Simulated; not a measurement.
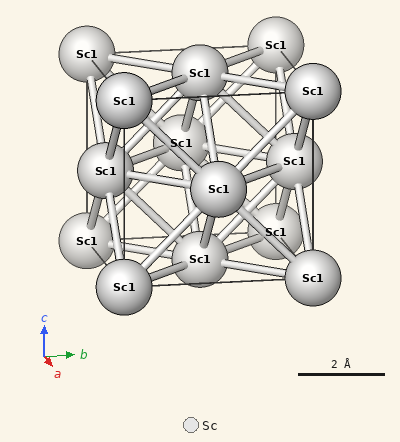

The structure (ball-and-stick view of the cell 4 times as large as that of the calculation, set on its symmetry axes, seen slightly off an axis; atoms are numbered from 1 in the order of the input). An atom can appear more than once, as a periodic image. Near neighbours in the periodic cell (some may lie outside the picture): Sc has 12 Sc at 3.17 Å.

**Field-gradient calculation, with input and output: Sc**

The run: field-gradient calculation of Sc (1 atom in the cell). Method and program: DFT, r2SCAN, PAW with the program's default frozen-core files, scalar-relativistic, no spin polarisation.

The structure derives from an entry of the Crystallography Open Database. Its volume is 0.96 times that of the source entry. It belongs to a series of runs on one base structure; here: functional r2scan, volume scaled by 0.96, PAW files. Figures and captions count atoms from 1; the log counts them from 0 in places.

### Log
```
Engine: dft, aarch64-unknown-linux-gnu
Pseudopotentials: kind: paw
Pseudopotential: Sc, paw, valence charge 11, recommended cutoff 500 eV (meta_gga), Sc.paw
Functional definition: r2SCAN
  parameter k0 = 0.174
  parameter k1 = 0.065
  parameter a1 = 4.9479
  exchange = r2scan_x(k0 = k0, k1 = k1, a1 = a1)
  correlation = r2scan_c
Crystal: 1 atoms, lattice volume = 22.473 Å³
Basis set: ecut = 500 eV, 537 PW (Γ), exchange–correlation on 96×96×96 points (64 copies of the dense FFT grid, shifted against one another)
Bands: 10, of which v1, the nominal top of the filled ones, is band 6 counted from 1 (5 counted from 0)
Symmetry: 48 space group operations
Space group: Fm-3m (ITA 225), of the structure as read, at distance tolerance 2.8e-5 Å
k-points: 72 of 1728
Non-local potential: Sc, projectors of the file, l = 0: 3, l = 1: 2, l = 2: 3, l = 3: 1
PAW form: soft (Blöchl's): semilocal exchange-correlation on the pseudo side does not see the compensation charge
PAW frozen core: Sc, regenerated for the run's functional (the file was generated under x = pbe(κ = 0.804, μ = 0.2195149727645171), c = pbe(β = 0.06672455060314922))
PAW one-centre angular grid: Sc, 590 points (default); XC on 160 Gauss nodes
Initial density: superposition of atomic densities (neutral atoms: chi_scale 0, normalization atom), corrected by the library's trained network
Initial wavefunctions: pseudopotential atomic-orbital guess
Functional: x = r2scan, c = r2scan; τ floored in thin density (d = 2e-4 eV/Å³)
SCF iter   1: F=—  HF=-2140.443543 eV  |F-HF|=—  |Δ(HF+E_count)|=         —  Δρ=1.01e-2  dr2=2.00e-2  dr2_τ=4.08e-3  ethr=1.77e-3  ⟨swp⟩=4.5  Hψ=3865  notcnv=0
preconditioner: auto → none  [insulator: Δε(μ)=0.093 eV  Ē_g=4.612 eV  σ=0.030 eV  W_gap=0.63  n_scr=0 (ndim 8)  ℏωp=13.6 eV  f_vac=0.000  D(μ)=1.21/eV (n_scr^D=14)  ε∞_Penn≈9.7]
SCF iter   2: F=—  HF=-2140.464841 eV  |F-HF|=—  |Δ(HF+E_count)|=   2.13e-2  Δρ=2.34e-3  dr2=4.09e-4  dr2_τ=3.55e-4  ethr=1.82e-4  ⟨swp⟩=2.8  Hψ=1946  notcnv=0  defer=11
SCF iter   3: F=—  HF=-2140.465092 eV  |F-HF|=—  |Δ(HF+E_count)|=   2.51e-4  Δρ=1.20e-3  dr2=1.04e-4  dr2_τ=2.73e-5  ethr=3.72e-6  ⟨swp⟩=1.2  Hψ=741  notcnv=0  defer=11
SCF iter   4: F=—  HF=-2140.465237 eV  |F-HF|=—  |Δ(HF+E_count)|=   1.45e-4  Δρ=4.74e-5  dr2=3.32e-7  dr2_τ=4.94e-8  ethr=9.47e-7  ⟨swp⟩=3.0  Hψ=1106  notcnv=0  defer=11
SCF iter   5: F=—  HF=-2140.465236 eV  |F-HF|=—  |Δ(HF+E_count)|=   6.99e-7  Δρ=5.61e-6  dr2=5.58e-9  dr2_τ=1.19e-9  ethr=3.01e-9  ⟨swp⟩=2.2  Hψ=1064  notcnv=0  defer=11
SCF iter   6: F=-2140.465236 eV  HF=-2140.465236 eV  |F-HF|=1.68e-11  |Δ(HF+E_count)|=   3.18e-9  Δρ=9.49e-7  dr2=1.40e-10  dr2_τ=9.22e-12  ethr=5.07e-11  ⟨swp⟩=4.4  Hψ=3152  notcnv=0
SCF 1 converged in 6 iterations: F = -2140.465236 eV  dr2 = 1.40e-10
  greatest PAW one-centre occupation: 0.998 electrons in one spin orbital (limit 2), on the Sc atom at site 0 (counted from 0), in its partial waves of l = 0
SCF converged after 6 iterations
Free energy (F): -2140.465236 eV
Harris-Foulkes:  -2140.465236 eV  (|F-HF|=1.68e-11)
Internal energy: -2140.461410 eV  (E = F + TS)
E sigma→0 (E₀):  -2140.463323 eV
Entropy (-TS):   -0.003826 eV (-3.826 meV/atom)
Fermi energy:    10.458712 eV
--- Per-component energies (eV) ---
  E_band       = -165.353789
  E_kinetic    = 261.968905
  E_local      = -801.499734  (includes V_loc(G=0)·N_el)
  E_nonlocal   = 82.617640
  E_hartree    = 273.069101
  E_xc         = -100.435363
  E_vxc        = -142.022096  (∫ρ·V_xc dr)
  E_paw        = -964.299378  (= ΣΔE_a)
  E_vpaw       = -121.920902  (= ΣTr[D̂ρ^β])
  E_aug_tail   = 0.000005  (compensation charges beyond the density's cutoff)
  E_vtau       = 9.364292  (kinetic-family band-sum trace: ∫τ·v_τ [+ j·A + Jᵃ·Aᵃ] dr)
  E_ewald      = -891.644093
  E_core_change = -0.238492  (= ΣΔE_core)
  E_smearing   = -0.003826  (= −TS)
  E_closure    = -0.000000  (closes the sum)
  Σ components = -2140.465236   (vs F -2140.465236, Δ=0.00e0)
--- Forces (eV/Å), atoms counted from 1 ---
  atom   1  Sc    -0.00000000     0.00000000    -0.00000000
  max |Σ_I F_I| component: 4.31e-32 eV/Å
--- Stress (GPa, compression-positive) ---
        6.693612       0.000000       0.000000
       -0.000000       6.693612       0.000000
       -0.000000       0.000000       6.693612
  P = ⅓ Tr σ = 6.6936 GPa (66.936 kbar)
--- PAW observables at the nuclei: V_zz in 10²¹ V/m², potentials from the cell's mean, atoms counted from 1 ---
  atom   1  Sc V_zz =    -0.000000   η = 0.0000   by run symmetry: forbidden
            electrostatic potential = -2369.121544 V   contact ρ = 48507.455096 e/Å³
--- Band table (eV; the first three rows and the last of 72) ---
  k-point 0: bands = ["-40.8664", "-18.2212", "-18.2212", "-18.2212", "4.7305", "12.3851", "12.3851", "12.3851", "14.0266", "14.0266"]
  k-point 1: bands = ["-40.8604", "-18.2600", "-18.2259", "-18.2259", "4.9302", "12.2221", "12.4588", "12.4588", "13.9705", "13.9705"]
  k-point 2: bands = ["-40.8439", "-18.3648", "-18.2389", "-18.2389", "5.5031", "11.8158", "12.6054", "12.6054", "13.8990", "13.8990"]
  k-point 71: bands = ["-40.7456", "-18.5791", "-18.5791", "-18.4231", "9.6352", "10.7204", "10.7204", "13.4449", "15.3023", "18.3512"]
```

### File rho_z.tsv
```
# z_ang	rho[e/angstrom^3]
# format = dft-planar-average/11
# lattice	0.000000000	2.239813806	2.239813806
# lattice	2.239813806	0.000000000	2.239813806
# lattice	2.239813806	2.239813806	0.000000000
# sites	1
# site	21	0.000000000	0.000000000	0.000000000
0.000000	1.103419e0
0.131982	1.072905e0
0.263965	9.823234e-1
0.395947	8.392123e-1
0.527929	6.645517e-1
0.659911	4.901654e-1
0.791894	3.455431e-1
0.923876	2.450314e-1
1.055858	1.857197e-1
1.187841	1.551404e-1
1.319823	1.406764e-1
1.451805	1.343712e-1
1.583788	1.326041e-1
1.715770	1.343712e-1
1.847752	1.406764e-1
1.979734	1.551404e-1
2.111717	1.857197e-1
2.243699	2.450314e-1
2.375681	3.455431e-1
2.507664	4.901654e-1
2.639646	6.645517e-1
2.771628	8.392123e-1
2.903610	9.823234e-1
3.035593	1.072905e0
```

### File v_z.tsv
```
# z_ang	v_es[eV]	v_tot[eV]
# format = dft-planar-average/11
# xc	r2scan
# density_cutoff_ev	2000
# datasets	Sc=:simpson_from_first_knot:soft:shift=0
# lattice	0.000000000	2.239813806	2.239813806
# lattice	2.239813806	0.000000000	2.239813806
# lattice	2.239813806	2.239813806	0.000000000
# sites	1
# site	21	0.000000000	0.000000000	0.000000000
0.000000	-4.088548e0	-1.686993e1
0.131982	-3.701228e0	-1.642921e1
0.263965	-2.593464e0	-1.518006e1
0.395947	-9.166717e-1	-1.323891e1
0.527929	1.107434e0	-1.073688e1
0.659911	3.227398e0	-7.955280e0
0.791894	5.215786e0	-5.256944e0
0.923876	6.930833e0	-2.874623e0
1.055858	8.339279e0	-9.484062e-1
1.187841	9.458347e0	3.821358e-1
1.319823	1.026193e1	1.155872e0
1.451805	1.071287e1	1.593870e0
1.583788	1.085216e1	1.761172e0
1.715770	1.071287e1	1.593870e0
1.847752	1.026193e1	1.155872e0
1.979734	9.458347e0	3.821358e-1
2.111717	8.339279e0	-9.484062e-1
2.243699	6.930833e0	-2.874623e0
2.375681	5.215786e0	-5.256944e0
2.507664	3.227398e0	-7.955280e0
2.639646	1.107434e0	-1.073688e1
2.771628	-9.166717e-1	-1.323891e1
2.903610	-2.593464e0	-1.518006e1
3.035593	-3.701228e0	-1.642921e1
```

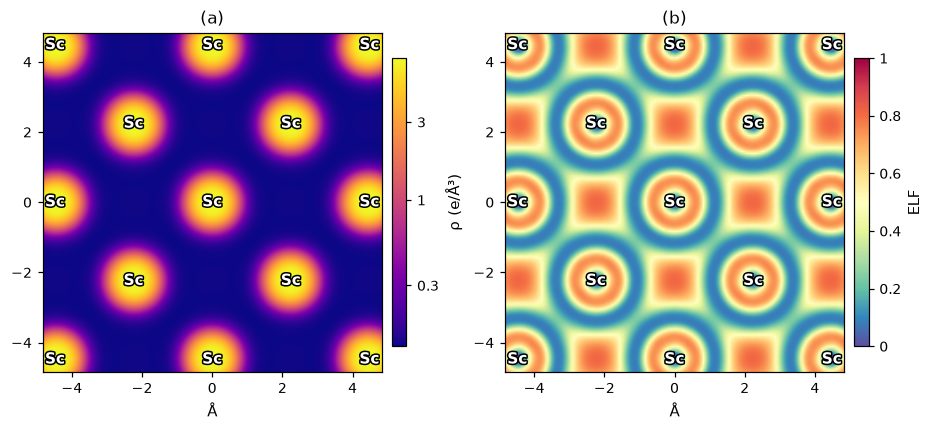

(a) valence electron density; (b) electron localisation function on the (010) plane of the conventional cell. Sc–Sc (3.17 Å): ρ is about 0.13 e/Å³ halfway; the ELF is about 0.25 at the midpoint (no localised pair between them). Away from the nuclei the density in this plane falls to 0.13 e/Å³ at its lowest.  The strong features right at Sc lie inside the PAW spheres (semicore, d or f shells) and say nothing about bonding. In a PAW calculation such maps are meaningful between the atoms, not at the nuclei.

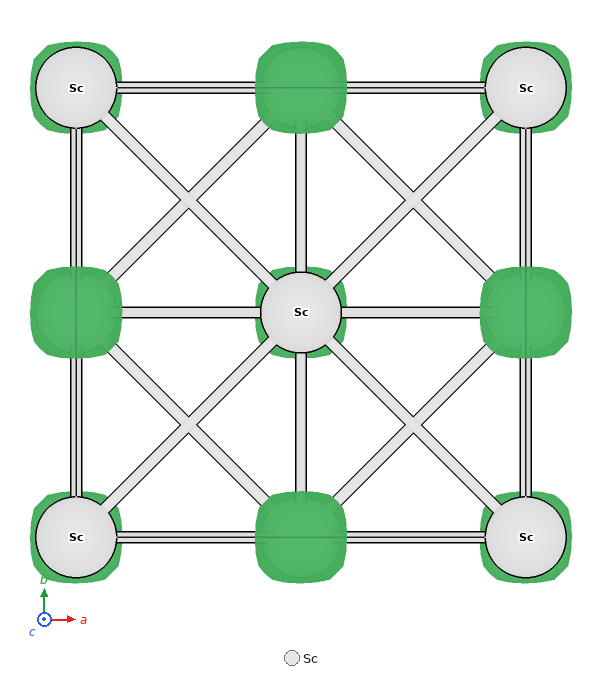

Isosurface of the electron localisation function at 0.7 (green), seen along the c axis. Core shells and regions of very low density are left out. Sticks mark near contacts. The outline is the cell set on symmetry axes. Profiles from the grid: Sc–Sc (3.17 Å): the ELF is about 0.25 at the midpoint (no shared electron pair).

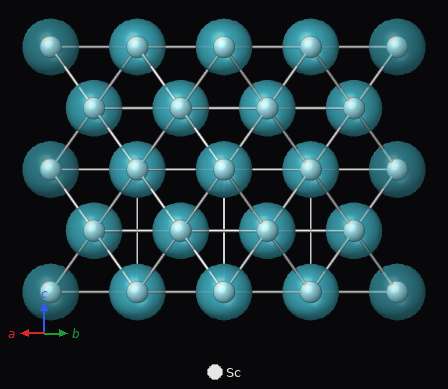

Isosurface of the valence electron density at 0.3 e/Å³ (cyan), seen along [110]. Sticks mark near contacts. The outline is the cell set on symmetry axes. At this value the density breaks into separate islands; it holds about 75 % of the electrons treated as valence (semicore included). It is pinched off along the Sc–Sc (3.17 Å) contacts. On the grid the lowest density along these lines, outside the cores, is 0.13 e/Å³ (Sc–Sc, 3.17 Å).

This output came from the following input.

### Input
```yaml
crystal:
  lattice:
    - [0.0, 2.2398138059, 2.2398138059]
    - [2.2398138059, 0.0, 2.2398138059]
    - [2.2398138059, 2.2398138059, 0.0]
  atoms:
    - { symbol: Sc, position: [0.0, 0.0, 0.0] }
kpoints:
  mp_grid: { grid: [12, 12, 12] }
scf:
  occupations: { method: fermi_dirac, width: 0.03 }
hamiltonian:
  xc: r2scan
  pseudopotentials: { kind: paw }
output:
  forces: true
  stress: true
  eigenvalues: true
  efg: { contact_densities: true }
  write_density: true
  write_potential: true
  elf: true
  volumetric_format: npy
```

Run as:
```bash
dft run input.yaml --threads 1 --pin off --max-ram 2048MiB --backend cpu --events-out ev --progress --plain --runs-dir out
```

### Key numbers

- outcome: converged
- space group (tolerance 0.01 Å): Fm-3m (225)
- electrons treated: 11
- free energy: −2140.4652 eV
- Fermi energy: 10.459 eV
- pressure: 6.69 GPa
- field gradient V_zz (10²¹ V/m²): zero at all sites
- largest force (length of the vector): under 0.001 eV/Å
- hardware: 1 thread of Arm Neoverse V1, 24 GiB of memory available, shared host
- wall time: 3.6 s
- peak memory: 0.35 GiB

### Remarks

The cell is under a pressure of 6.7 GPa at this level, so it is not at its equilibrium volume.
